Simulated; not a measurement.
## Run report: SiH$_{3}$Cl, geometry relaxation

- system: SiH$_{3}$Cl
- method: RKS PBE0-D4/def2-TZVP

Figures and captions count atoms from 1; the log counts them from 0 in places.

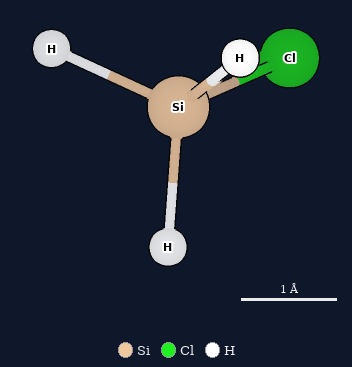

**Figure 1.** The starting structure (ball-and-stick view, seen at a tilt). Bond lengths as drawn: Cl–Si 2.06 Å and H–Si 1.48 Å.

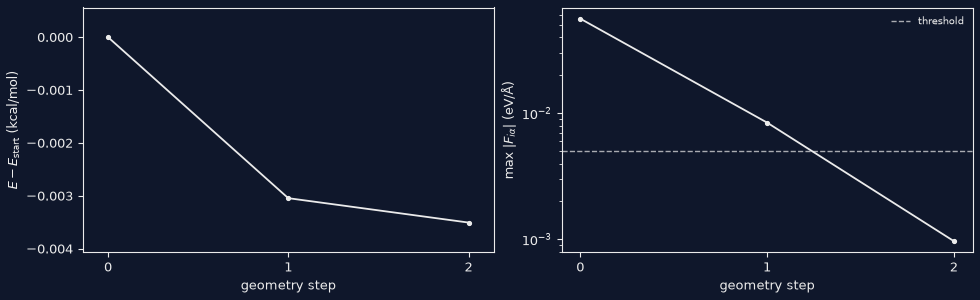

**Figure 2.** Progress of the relaxation, step by step (the first geometry is step 0 here and step 1 in the log). H5 moves most after the best rigid fit: 0.004 Å. By element the largest moves are H 0.004 Å, Si 0.003 Å, Cl 0.003 Å. The energy falls by next to nothing (0.0 kcal/mol) in 2 geometry steps. The largest force component goes from 0.056 to 0.00097 eV/Å. (Atoms are counted from 1 in the order of the input.)

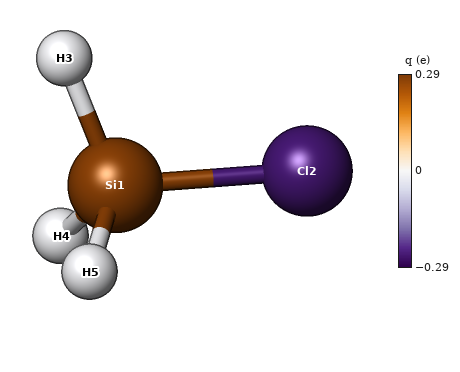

**Figure 3.** Mulliken charges, as the colour of each atom (ball-and-stick view, seen at a tilt; atoms are numbered from 1 in the order of the input; Mulliken charges depend strongly on the basis). By element: Si +0.28, Cl −0.25 and H −0.01 e.

The input that produced these results follows, with the program's output.

Input
```yaml
crystal:
  periodic: [false, false, false]
  atoms:
    - {symbol: Si, position_ang: [-0.820426, 2.891746, 1.904067]}
    - {symbol: Cl, position_ang: [-2.592335, 2.048757, 1.291139]}
    - {symbol: H, position_ang: [0.241393, 1.862848, 1.822497]}
    - {symbol: H, position_ang: [-0.508837, 4.032256, 1.013751]}
    - {symbol: H, position_ang: [-0.988175, 3.352031, 3.301279]}
basis:
  gaussian: {orbitals: def2-TZVP}
hamiltonian: {xc: pbe0, dispersion: d4}
relax: {f_tol: 0.005, max_steps: 200}
```

Command:
```bash
dft run in.yaml --threads 4 --pin off --events-out ev --progress --plain --max-ram 66560MiB --backend cpu
```

What the program printed
```
Functional definition: PBE0
  name "PBE0"
  cite "Adamo & Barone, J. Chem. Phys. 110, 6158 (1999) doi:10.1063/1.478522"
  cite "Perdew, Burke & Ernzerhof, Phys. Rev. Lett. 77, 3865 (1996) doi:10.1103/PhysRevLett.77.3865"
  parent pbe
  parameter a = 0.25
  parameter kappa = 0.804
  parameter beta = 0.06672455060314922
  exchange = (1 - a)*pbe_x(kappa = kappa, mu = beta*pi^2/3) + a*exact_x
  correlation = pbe_c(beta = beta)
668 factors; their error is unknown
mean field evaluation 1: about -20442.9755 eV, gradient 1.0e1 eV
mean field evaluation 2: about -20443.1900 eV, gradient 6.3e0 eV
mean field evaluation 4: about -20443.2635 eV, gradient 1.6e-1 eV
mean field evaluation 8: about -20443.3340 eV, gradient 2.1e-2 eV
mean field -20443.33404871 eV, -751.2786693005 hartree, gradient 1.6e-5 eV, S^2 0.000000; 0 other end points of the search recorded, 0 dependent functions left out
the calculation of the forces begins
reference -20443.33407513 eV, -751.2786702713 hartree; 17, 17 occupied and 75, 75 virtual orbitals, 668 factors
relax step   1: F+E_penalty+E_count = -20443.39636167 eV  Δ(F+E_penalty+E_count) = +0.000e0 eV  max|allowed force component| = 5.646e-2 eV/Å  Δτ_max = 0.0000 Å  (22 SCF iters, accepted)
these checks for a lower state are left out or cut short: starts, cluster_reference, orbital_swaps, neighbouring_geometries, increment
668 factors; their error is unknown
mean field evaluation 16: about -20443.2637 eV, gradient 1.7e-4 eV
mean field -20443.33418220 eV, -751.2786742064 hartree, gradient 4.6e-5 eV, S^2 0.000000; 0 other end points of the search recorded, 0 dependent functions left out
the calculation of the forces begins
reference -20443.33420861 eV, -751.2786751769 hartree; 17, 17 occupied and 75, 75 virtual orbitals, 668 factors
relax step   2: F+E_penalty+E_count = -20443.39649433 eV  Δ(F+E_penalty+E_count) = -1.327e-4 eV  max|allowed force component| = 8.456e-3 eV/Å  Δτ_max = 0.0059 Å  (25 SCF iters, accepted)
these checks for a lower state are left out or cut short: starts, cluster_reference, orbital_swaps, neighbouring_geometries, increment
668 factors; their error is unknown
mean field -20443.33419756 eV, -751.2786747706 hartree, gradient 4.6e-5 eV, S^2 0.000000; 0 other end points of the search recorded, 0 dependent functions left out
the calculation of the forces begins
reference -20443.33422397 eV, -751.2786757411 hartree; 17, 17 occupied and 75, 75 virtual orbitals, 668 factors
relax step   3: F+E_penalty+E_count = -20443.39651444 eV  Δ(F+E_penalty+E_count) = -2.011e-5 eV  max|allowed force component| = 9.703e-4 eV/Å  Δτ_max = 0.0017 Å  (17 SCF iters, accepted)
668 factors; their error is unknown
mean field evaluation 32: about -20443.3342 eV, gradient 1.1e-1 eV
mean field -20443.33419756 eV, -751.2786747706 hartree, gradient 4.6e-5 eV, S^2 0.000000; 1 other end points of the search recorded, 0 dependent functions left out
the calculation of the forces begins
reference -20443.33422397 eV, -751.2786757411 hartree; 17, 17 occupied and 75, 75 virtual orbitals, 668 factors
Total energy: -20443.39654085 eV, -751.2809658443 hartree
Atom 0 at    -0.823044     2.890183     1.905098 Å, force    -0.000970    -0.000625    -0.000074 eV/Å
Atom 1 at    -2.591661     2.048305     1.288328 Å, force     0.000944     0.000523     0.000437 eV/Å
Atom 2 at     0.240715     1.863465     1.822365 Å, force     0.000092     0.000198    -0.000332 eV/Å
Atom 3 at    -0.509661     4.031326     1.015087 Å, force     0.000267    -0.000083    -0.000357 eV/Å
Atom 4 at    -0.984729     3.354359     3.301855 Å, force    -0.000333    -0.000014     0.000326 eV/Å
Dipole moment:     0.225884     0.107514     0.078741 e Å
```

Trajectory as extended XYZ (Å, eV, eV/Å), 3 frames, from step=1 to step=3
```
5
Properties=species:S:1:pos:R:3:forces:R:3 step=1 energy=-20443.39636
Si   -0.8204    2.8917    1.9041   -0.0565  -0.0397   0.0097
Cl   -2.5923    2.0488    1.2911    0.0309   0.0133  -0.0015
H     0.2414    1.8628    1.8225    0.0035   0.0072  -0.0036
H    -0.5088    4.0323    1.0138    0.0061   0.0080  -0.0043
H    -0.9882    3.3520    3.3013    0.0160   0.0112  -0.0004
5
Properties=species:S:1:pos:R:3:forces:R:3 step=2 energy=-20443.39649
Si   -0.8237    2.8899    1.9057   -0.0001  -0.0035  -0.0080
Cl   -2.5921    2.0480    1.2869    0.0085   0.0045   0.0084
H     0.2407    1.8639    1.8223   -0.0016  -0.0027   0.0015
H    -0.5100    4.0305    1.0155   -0.0001   0.0050  -0.0030
H    -0.9833    3.3552    3.3023   -0.0067  -0.0033   0.0010
5
Properties=species:S:1:pos:R:3:forces:R:3 step=3 energy=-20443.39651
Si   -0.8230    2.8902    1.9051   -0.0010  -0.0006  -0.0001
Cl   -2.5917    2.0483    1.2883    0.0009   0.0005   0.0004
H     0.2407    1.8635    1.8224    0.0001   0.0002  -0.0003
H    -0.5097    4.0313    1.0151    0.0003  -0.0001  -0.0004
H    -0.9847    3.3544    3.3019   -0.0003   0.0000   0.0003
```

Key numbers

| quantity | value |
| --- | --- |
| outcome | converged |
| total energy | −20443.3965 eV |
| mean-field energy | −20443.3342 eV |
| dispersion energy | −0.0623 eV |
| SCF solution under orbital rotations | stable |
| largest force (length of the vector) at the end | 0.001 eV/Å |
| dipole moment | 1.26 D |
| hardware | 4 CPU threads, shared host |
| wall time | 2.3 s (CPU time 7 s) |
| peak memory | 1.2 GiB |

Hardware: 4 threads of AMD EPYC 7R13. The machine was shared, and the program was a development build.
